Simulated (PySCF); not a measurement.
# ClF (chlorine monofluoride): B3LYP/cc-pVTZ

What is the energy change on altering one bond length of ClF (chlorine monofluoride) at B3LYP/cc-pVTZ? 

Program for the calculation: PySCF 2.14.0.

2 further runs of the same task are left out: 2 set aside as unsound or not needed.

**What was measured.**

NIST CCCBDB quotes, for the gas: dipole moment 0.88 D.

How close the calculation comes is told below.

### Step 1. The system as given

ClF has 2 atoms, charge 0, and is taken as a singlet. SMILES: `FCl`. The coordinates come from a PBE0-D4/def2-TZVP relaxation.

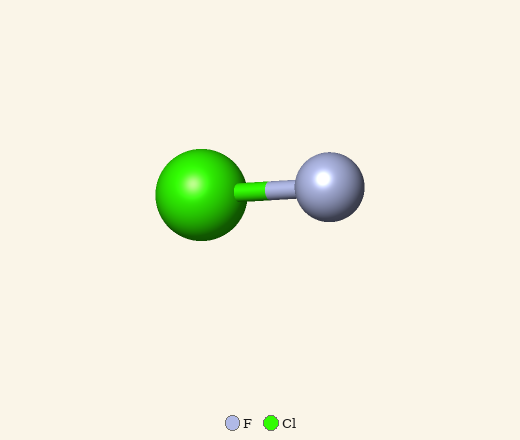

Viewed from a chosen angle; fluorine light blue, chlorine green.

### Step 2. The energy at B3LYP/cc-pVTZ

Contents of run.py:

```python
from pyscf import gto, dft

mol = gto.Mole()
mol.atom = '''
F      0.000000     0.000000     0.059130
Cl     0.000000     0.000000     3.119862
'''
mol.basis = 'cc-pvtz'
mol.charge = 0
mol.verbose = 4
mol.max_memory = 1860
mol.unit = 'bohr'
mol.spin = 0
mol.build()

myscf = dft.RKS(mol)
myscf.xc = 'b3lyp'
myscf.grids.level = 5
myscf.conv_tol = 1e-10
myscf.kernel()
if not myscf.converged:
    myscf = myscf.newton().run(myscf.mo_coeff, myscf.mo_occ)

energy = myscf.e_tot
print('E(%s) = %.9f' % ('B3LYP', energy))
```

On the command line:

```sh
$ OMP_NUM_THREADS=1 python run.py
```

What it wrote:

```text
PySCF version 2.14.0

[INPUT] num. atoms = 2
[INPUT] num. electrons = 26
[INPUT] charge = 0
[INPUT] spin (= nelec alpha-beta = 2S) = 0
[INPUT] symmetry False subgroup None
[INPUT] Mole.unit = bohr
[INPUT] Symbol           X                Y                Z      unit          X                Y                Z       unit  Magmom
[INPUT]  1 F      0.000000000000   0.000000000000   0.031290248482 AA    0.000000000000   0.000000000000   0.059130000000 Bohr   0.0
[INPUT]  2 Cl     0.000000000000   0.000000000000   1.650959871615 AA    0.000000000000   0.000000000000   3.119862000000 Bohr   0.0

nuclear repulsion = 49.9880420762092
number of shells = 18
number of NR pGTOs = 101
number of NR cGTOs = 64
basis = cc-pvtz
ecp = {}

******** <class 'pyscf.dft.rks.RKS'> ********
method = RKS
initial guess = minao
damping factor = 0
level_shift factor = 0
DIIS = <class 'pyscf.scf.diis.CDIIS'>
diis_start_cycle = 1
diis_space = 8
diis_damp = 0
SCF conv_tol = 1e-10
SCF conv_tol_grad = None
SCF max_cycles = 50
direct_scf = True
direct_scf_tol = 1e-13
XC library pyscf.dft.libxc version 7.0.0
    S. Lehtola, C. Steigemann, M. J.T. Oliveira, and M. A.L. Marques.,  SoftwareX 7, 1–5 (2018)
XC functionals = b3lyp
    P. J. Stephens, F. J. Devlin, C. F. Chabalowski, and M. J. Frisch.,  J. Phys. Chem. 98, 11623 (1994)
radial grids:
    Treutler-Ahlrichs [JCP 102, 346 (1995); DOI:10.1063/1.469408] (M4) radial grids

becke partition: Becke, JCP 88, 2547 (1988); DOI:10.1063/1.454033
pruning grids: <function nwchem_prune>
grids dens level: 5
symmetrized grids: False
atomic radii adjust function: <function treutler_atomic_radii_adjust>
small_rho_cutoff = 0
Set gradient conv threshold to 1e-05
Initial guess from minao.
tot grids = 86928
init E= -560.173220747376
  HOMO = -0.33175332598844  LUMO = -0.162158393354044  gap/eV = 4.61491
cycle= 1 E= -560.009450645479  delta_E= 0.164  |g|= 0.378  |ddm|= 1.19
  HOMO = -0.317521375042703  LUMO = -0.107294542309575  gap/eV = 5.72056
cycle= 2 E= -559.961967877863  delta_E= 0.0475  |g|= 0.662  |ddm|= 0.405
  HOMO = -0.332989421570548  LUMO = -0.11972887383676  gap/eV = 5.80312
cycle= 3 E= -560.030119126428  delta_E= -0.0682  |g|= 0.0729  |ddm|= 0.286
  HOMO = -0.331944167450841  LUMO = -0.114913039161751  gap/eV = 5.90572
cycle= 4 E= -560.031017910882  delta_E= -0.000899  |g|= 0.0151  |ddm|= 0.0376
  HOMO = -0.333545626961547  LUMO = -0.116048498579421  gap/eV = 5.91840
cycle= 5 E= -560.031067586725  delta_E= -4.97e-05  |g|= 0.00243  |ddm|= 0.00895
  HOMO = -0.333174199921279  LUMO = -0.115708766152911  gap/eV = 5.91754
cycle= 6 E= -560.031068841314  delta_E= -1.25e-06  |g|= 0.000261  |ddm|= 0.0016
  HOMO = -0.333214361874449  LUMO = -0.115751228605534  gap/eV = 5.91747
cycle= 7 E= -560.031068848922  delta_E= -7.61e-09  |g|= 8.08e-05  |ddm|= 0.000156
  HOMO = -0.333201052771688  LUMO = -0.115738671870755  gap/eV = 5.91745
cycle= 8 E= -560.031068850462  delta_E= -1.54e-09  |g|= 1.13e-05  |ddm|= 6.53e-05
  HOMO = -0.333202584392386  LUMO = -0.115739983782973  gap/eV = 5.91746
cycle= 9 E= -560.031068850489  delta_E= -2.72e-11  |g|= 3.22e-07  |ddm|= 7.37e-06
  HOMO = -0.333202461471651  LUMO = -0.11573985613521  gap/eV = 5.91746
Extra cycle  E= -560.031068850488  delta_E= 9.09e-13  |g|= 2.4e-07  |ddm|= 4.77e-07
converged SCF energy = -560.031068850488
E(B3LYP) = -560.031068850
```

It took 3.6 s on 1 thread of Arm Neoverse V2, shared host; peak memory 0.3 GiB.

### Step 3. The distorted shape, same level

Contents of job.py:

```python
from pyscf import gto, dft

system = gto.Mole()
system.atom = '''
F      0.000000     0.000000    -0.859145
Cl     0.000000     0.000000     3.119862
'''
system.verbose = 3
system.max_memory = 1860
system.unit = 'bohr'
system.basis = 'cc-pvtz'
system.build()

ks = dft.RKS(system, xc='b3lyp')
ks.grids.level = 5
ks.conv_tol = 1e-10
ks.kernel()
if not ks.converged:
    ks = ks.newton().run(ks.mo_coeff, ks.mo_occ)

etot = ks.e_tot
print('E(%s) = %.9f' % ('B3LYP', etot))
```

On the command line:

```sh
$ OMP_NUM_THREADS=1 python job.py
```

What it wrote:

```text
converged SCF energy = -559.979638941691
E(B3LYP) = -559.979638942
```

Wall time 3.9 s (1 thread of Arm Neoverse V2, shared host); peak memory 0.3 GiB.

### Step 4. What came out

Level: B3LYP/cc-pVTZ.

```
                                                          quantity          value
                                         first shape: total energy  -560.03107 Eh
                                        first shape: dipole moment         0.91 D
                                          first shape: HOMO energy       -9.07 eV
                                          first shape: LUMO energy       -3.15 eV
                                        first shape: HOMO–LUMO gap        5.92 eV
                                     distorted shape: total energy  -559.97964 Eh
                                    distorted shape: dipole moment         1.78 D
                                      distorted shape: HOMO energy      -10.13 eV
                                      distorted shape: LUMO energy       -6.98 eV
                                    distorted shape: HOMO–LUMO gap        3.16 eV
energy change with the F1–Cl2 bond stretched from 1.620 to 2.106 Å       1.399 eV
```

In words: With the F1–Cl2 bond stretched from 1.620 to 2.106 Å the energy rises by 1.40 eV (32 kcal/mol). The first shape isn't relaxed at this level, so the change isn't measured from a minimum. Experiment gives 0.88 D for the dipole moment (NIST CCCBDB), so the computed value is 0.03 D (3 %) too high.
